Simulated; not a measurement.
# BFH4Si: single points with varied inputs

How do the results and run time of BFH4Si respond when the settings are drawn wide?

Method: the settings change from run to run; program: unnamed code, Gaussian basis.

## (1) The relaxed structure

The geometry comes from an earlier relaxation with PBE0-D4 in a triple-zeta def2 set; it is a stationary point, not always the lowest conformer.

SMILES `B[SiH2]F`, 7 atoms, charge 0, spin multiplicity 1.

Atoms are counted from 1 here; the program's logs count them from 0.

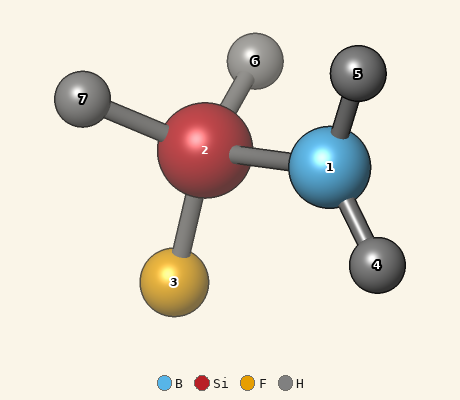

The geometry (boron blue, silicon red, fluorine amber, hydrogen grey); atoms are numbered from 1 in the order of the file.

## (2) RPA/def2-TZVP

This run has multiplicity 3, density fitting with cc-pVTZ-jkfit, a grid of angular degree 47, the search for lower states set to light.

File in.yaml:

```yaml
crystal:
  periodic: [false, false, false]
  atoms:
    - {symbol: B, position_ang: [-0.945934, 0.255563, -0.690372]}
    - {symbol: Si, position_ang: [0.639184, -0.187090, 0.445913]}
    - {symbol: F, position_ang: [0.788016, -1.755477, 0.760733]}
    - {symbol: H, position_ang: [-1.717605, -0.554227, -1.108295]}
    - {symbol: H, position_ang: [-1.134765, 1.403732, -0.971403]}
    - {symbol: H, position_ang: [0.542185, 0.520404, 1.753641]}
    - {symbol: H, position_ang: [1.890119, 0.249196, -0.236117]}
basis:
  gaussian: {orbitals: def2-TZVP, fitting: {mean_field: cc-pVTZ-jkfit}, final_grid: {core_spheres: 20, valence_spheres: 16, degree: 47}}
magnetization: {spin_polarized: true, initial_magnetization: 2}
hamiltonian: {xc: {name: HF}}
correlation: {method: rpa}
scf: {lower_state_search: light}
```

On the command line:

```
$ dft run in.yaml --threads 2 --pin off --events-out ev --progress --plain --max-ram 4352MiB
```

The log of the run:

```text
Functional definition: HF
  name "HF"
  cite "Fock, Z. Phys. 61, 126 (1930) doi:10.1007/BF01340294"
  parent pbe
  exchange = exact_x
  correlation = 0
399 factors; integrals over basis functions are off by at most 8.4e-1 eV
mean field evaluation 1: about -11299.8671 eV, gradient 2.0e1 eV
mean field evaluation 2: about -11301.7579 eV, gradient 1.2e1 eV
mean field evaluation 4: about -11302.3293 eV, gradient 1.1e0 eV
mean field evaluation 8: about -11302.3614 eV, gradient 1.5e-6 eV
mean field -11302.36144818 eV, -415.3541222047 hartree, gradient 1.5e-6 eV, S^2 2.013542; 0 other end points of the search recorded, 0 dependent functions left out
7 core orbitals not correlated: weight in the atoms' cores, before any rotation towards them, 1.000 or more for the frozen orbitals, at most 0.000 for the correlated occupied ones
reference -11302.36144818 eV, -415.3541222047 hartree; 10, 8 occupied and 106, 108 virtual orbitals, 399 factors
Total energy: -11317.84974069 eV, -415.9233064562 hartree
```

Run time: 0.6 s. Hardware: 2 threads of Intel Xeon Platinum 8488C, shared host.

⟨S²⟩ 2.014.

## (3) rPW86-PBE/aug-cc-pVTZ

Set apart from the defaults: rVV10 dispersion, high accuracy.

in.yaml, as its differences from that of step 2:

```diff
@@ -11,6 +11,5 @@
 basis:
-  gaussian: {orbitals: def2-TZVP, fitting: {mean_field: cc-pVTZ-jkfit}, final_grid: {core_spheres: 20, valence_spheres: 16, degree: 47}}
-magnetization: {spin_polarized: true, initial_magnetization: 2}
-hamiltonian: {xc: {name: HF}}
-correlation: {method: rpa}
-scf: {lower_state_search: light}
+  gaussian: {orbitals: aug-cc-pVTZ}
+hamiltonian: {xc: {name: rPW86-PBE}, dispersion: rvv10}
+accuracy: high
+output: {forces: true}
```

The command is unchanged.

The log of the run:

```text
Functional definition: rPW86-PBE+rVV10
  name "rPW86-PBE+rVV10"
  cite "Murray, Lee & Langreth, J. Chem. Theory Comput. 5, 2754 (2009) doi:10.1021/ct900365q"
  cite "Perdew, Burke & Ernzerhof, Phys. Rev. Lett. 77, 3865 (1996) doi:10.1103/PhysRevLett.77.3865"
  cite "Vydrov & Van Voorhis, J. Chem. Phys. 133, 244103 (2010) doi:10.1063/1.3521275"
  cite "Sabatini, Gorni & de Gironcoli, Phys. Rev. B 87, 041108(R) (2013) doi:10.1103/PhysRevB.87.041108"
  parent "pbe"
  exchange = rpw86_x
  correlation = pbe_c + rvv10(6.3, 0.0093)
3580 factors; integrals over basis functions are off by at most 3.0e-9 eV
mean field evaluation 1: about -11345.2839 eV, gradient 4.3e1 eV
mean field evaluation 2: about -11340.2774 eV, gradient 7.6e1 eV
mean field evaluation 4: about -11349.0401 eV, gradient 3.1e0 eV
mean field evaluation 8: about -11349.0751 eV, gradient 4.1e-2 eV
mean field evaluation 16: about -11349.0751 eV, gradient 4.1e-6 eV
mean field -11349.07509676 eV, -417.0708171266 hartree, gradient 5.7e-8 eV, S^2 0.000000; 0 other end points of the search recorded, 0 dependent functions left out
the calculation of the forces begins
reference -11349.07511730 eV, -417.0708178815 hartree; 16, 16 occupied and 218, 218 virtual orbitals, 3580 factors
Total energy: -11349.07511730 eV, -417.0708178815 hartree
Atom 0 at    -0.945934     0.255563    -0.690372 Å, force    -0.061507     0.037502    -0.047270 eV/Å
Atom 1 at     0.639184    -0.187090     0.445913 Å, force    -0.209590     0.932279    -0.269040 eV/Å
Atom 2 at     0.788016    -1.755477     0.760733 Å, force     0.120418    -1.089446     0.230009 eV/Å
Atom 3 at    -1.717605    -0.554227    -1.108295 Å, force     0.016321     0.017377     0.009457 eV/Å
Atom 4 at    -1.134765     1.403732    -0.971403 Å, force     0.001390    -0.025297     0.004009 eV/Å
Atom 5 at     0.542185     0.520404     1.753641 Å, force     0.010802     0.074829     0.118407 eV/Å
Atom 6 at     1.890119     0.249196    -0.236117 Å, force     0.122166     0.052758    -0.045572 eV/Å
Dipole moment:    -0.089903     0.254224    -0.095435 e Å
```

It took 31 s on 2 threads of Intel Xeon Platinum 8488C, shared host; peak memory 1.5 GiB.

Largest force 1.120 eV/Å, dipole 1.37 D.

## (4) PBEsol/def2-mTZVPP

Options: the search for lower states set to full.

in.yaml, as its differences from that of step 3:

```diff
@@ -11,5 +11,4 @@
 basis:
-  gaussian: {orbitals: aug-cc-pVTZ}
-hamiltonian: {xc: {name: rPW86-PBE}, dispersion: rvv10}
-accuracy: high
-output: {forces: true}
+  gaussian: {orbitals: def2-mTZVPP}
+hamiltonian: {xc: {name: PBEsol}}
+scf: {lower_state_search: full}
```

The command is unchanged.

The log of the run:

```text
Functional definition: PBEsol
  name "PBEsol"
  cite "Perdew et al., Phys. Rev. Lett. 100, 136406 (2008) doi:10.1103/PhysRevLett.100.136406"
  cite "Perdew, Burke & Ernzerhof, Phys. Rev. Lett. 77, 3865 (1996) doi:10.1103/PhysRevLett.77.3865"
  parent pbesol
  exchange = pbesol_x
  correlation = pbesol_c
802 factors; their error is unknown
mean field evaluation 1: about -11300.1297 eV, gradient 3.7e1 eV
mean field evaluation 2: about -11296.0470 eV, gradient 6.7e1 eV
mean field evaluation 4: about -11302.7809 eV, gradient 2.5e0 eV
mean field evaluation 8: about -11302.8024 eV, gradient 2.3e-2 eV
mean field evaluation 16: about -11300.1101 eV, gradient 3.7e1 eV
mean field -11302.78691742 eV, -415.3697579110 hartree, gradient 3.5e-5 eV, S^2 0.000000; 0 other end points of the search recorded, 0 dependent functions left out
reference -11302.78696143 eV, -415.3697595282 hartree; 16, 16 occupied and 74, 74 virtual orbitals, 802 factors
Total energy: -11302.78696143 eV, -415.3697595282 hartree
```

Run time: 0.55 s. Hardware: 2 threads of Intel Xeon Platinum 8488C, shared host.

## (5) B97M-V/6-31G

Set apart from the defaults: the search for lower states set to full.

in.yaml, as its differences from that of step 4:

```diff
@@ -11,4 +11,5 @@
 basis:
-  gaussian: {orbitals: def2-mTZVPP}
-hamiltonian: {xc: {name: PBEsol}}
+  gaussian: {orbitals: 6-31G}
+hamiltonian: {xc: {name: B97M-V}}
 scf: {lower_state_search: full}
+output: {forces: true}
```

The command is unchanged.

The log of the run:

```text
Functional definition: B97M-V
  name "B97M-V"
  cite "Mardirossian & Head-Gordon, J. Chem. Phys. 142, 074111 (2015) doi:10.1063/1.4907719"
  cite "Becke, J. Chem. Phys. 107, 8554 (1997) doi:10.1063/1.475007"
  cite "Vydrov & Van Voorhis, J. Chem. Phys. 133, 244103 (2010) doi:10.1063/1.3521275"
  # Of w^i u^j: cxij and so on, Table III.
  parameter cx00 = 1.000
  parameter cx01 = 1.308
  parameter cx02 = 1.901
  parameter cx10 = 0.416
  parameter cx11 = 3.070
  parameter css00 = 1.000
  parameter css02 = -1.855
  parameter css10 = -5.668
  parameter css32 = -20.497
  parameter css42 = -20.364
  parameter cos00 = 1.000
  parameter cos01 = 1.573
  parameter cos03 = -6.298
  parameter cos10 = 2.535
  parameter cos32 = -6.427
  parameter b = 6.0
  parameter c = 0.01
  gx(w, u) = cx00 + cx01*u + cx02*u^2 + (cx10 + cx11*u)*w
  gss(w, u) = css00 + css02*u^2 + css10*w + (css32*w^3 + css42*w^4)*u^2
  gos(w, u) = cos00 + cos01*u + cos03*u^3 + cos10*w + cos32*w^3*u^2
  exchange = spin_sum(e_x_unif_s*gx(b97_w, b97_u_x))
  correlation = spin_sum(e_c_pw_mod_same_spin*gss(b97_w, b97_u_same))
      + integral(e_c_pw_mod_opposite_spin*gos(b97_w_opposite, b97_u_opposite)) + vv10(b, c)
469 factors; integrals over basis functions are off by at most 2.4e-4 eV
mean field evaluation 1: about -11329.4337 eV, gradient 3.1e1 eV
mean field evaluation 2: about -11329.4166 eV, gradient 3.1e1 eV
mean field evaluation 4: about -11331.0015 eV, gradient 4.2e0 eV
mean field evaluation 8: about -11331.0515 eV, gradient 7.7e-2 eV
mean field -11331.05154344 eV, -416.4084637587 hartree, gradient 3.4e-5 eV, S^2 0.000000; 0 other end points of the search recorded, 0 dependent functions left out
the calculation of the forces begins
reference -11331.05158967 eV, -416.4084654578 hartree; 16, 16 occupied and 23, 23 virtual orbitals, 469 factors
Total energy: -11331.05158967 eV, -416.4084654578 hartree
Atom 0 at    -0.945934     0.255563    -0.690372 Å, force    -0.065260     0.051984    -0.051518 eV/Å
Atom 1 at     0.639184    -0.187090     0.445913 Å, force    -0.498255     2.909802    -0.734435 eV/Å
Atom 2 at     0.788016    -1.755477     0.760733 Å, force     0.298495    -3.320471     0.655021 eV/Å
Atom 3 at    -1.717605    -0.554227    -1.108295 Å, force     0.012004    -0.009436     0.009983 eV/Å
Atom 4 at    -1.134765     1.403732    -0.971403 Å, force     0.006610     0.003514     0.003664 eV/Å
Atom 5 at     0.542185     0.520404     1.753641 Å, force    -0.014554     0.209868     0.261699 eV/Å
Atom 6 at     1.890119     0.249196    -0.236117 Å, force     0.260960     0.154739    -0.144414 eV/Å
Dipole moment:    -0.135085     0.383382    -0.143739 e Å
```

Wall time 1.5 s (2 threads of Intel Xeon Platinum 8488C, shared host).

Largest force 3.398 eV/Å, dipole 2.07 D.

## (6) wB97X-V/pcseg-2

This run has atoms shaken by 0.03 Å.

File in.yaml:

```yaml
crystal:
  periodic: [false, false, false]
  atoms:
    - {symbol: B, position_ang: [-0.973066, 0.278059, -0.656742]}
    - {symbol: Si, position_ang: [0.650980, -0.171688, 0.430687]}
    - {symbol: F, position_ang: [0.761510, -1.723929, 0.739157]}
    - {symbol: H, position_ang: [-1.720020, -0.605123, -1.130984]}
    - {symbol: H, position_ang: [-1.143397, 1.422352, -0.987129]}
    - {symbol: H, position_ang: [0.560415, 0.491217, 1.781333]}
    - {symbol: H, position_ang: [1.904666, 0.261146, -0.255076]}
basis:
  gaussian: {orbitals: pcseg-2}
hamiltonian: {xc: {name: wB97X-V}}
```

Launched as before.

The log of the run:

```text
Functional definition: wB97X-V
  name "wB97X-V"
  cite "Mardirossian & Head-Gordon, Phys. Chem. Chem. Phys. 16, 9904 (2014) doi:10.1039/C3CP54374A"
  cite "Becke, J. Chem. Phys. 107, 8554 (1997) doi:10.1063/1.475007"
  cite "Vydrov & Van Voorhis, J. Chem. Phys. 133, 244103 (2010) doi:10.1063/1.3521275"
  parameter omega = 0.3/bohr
  parameter cx = 0.167
  parameter cx1 = 0.603
  parameter cx2 = 1.194
  parameter css0 = 0.556
  parameter css1 = -0.257
  parameter cos0 = 1.219
  parameter cos1 = -1.850
  parameter b = 6.0
  parameter c = 0.01
  exchange = spin_sum(e_x_unif_sr(omega)*poly(b97_u_x, 1 - cx, cx1, cx2)) + cx*exact_x_sr(omega) + exact_x_lr(omega)
  correlation = spin_sum(e_c_pw_same_spin*poly(b97_u_same, css0, css1))
      + integral(e_c_pw_opposite_spin*poly(b97_u_opposite, cos0, cos1)) + vv10(b, c)
799 factors; their error is unknown
200 factors; integrals over basis functions are off by at most 1.1e-5 eV
mean field evaluation 1: about -11334.1715 eV, gradient 3.1e1 eV
mean field evaluation 2: about -11334.2381 eV, gradient 3.5e1 eV
mean field evaluation 4: about -11335.7500 eV, gradient 5.1e-1 eV
mean field evaluation 8: about -11335.7425 eV, gradient 7.5e-3 eV
mean field -11335.74247740 eV, -416.5808524022 hartree, gradient 5.5e-5 eV, S^2 0.000000; 0 other end points of the search recorded, 0 dependent functions left out
reference -11335.74247485 eV, -416.5808523086 hartree; 16, 16 occupied and 134, 134 virtual orbitals, 799 factors
Total energy: -11335.74247485 eV, -416.5808523086 hartree
```

It took 2.7 s on 2 threads of Intel Xeon Platinum 8488C, shared host.

[end of part 1 of 2]
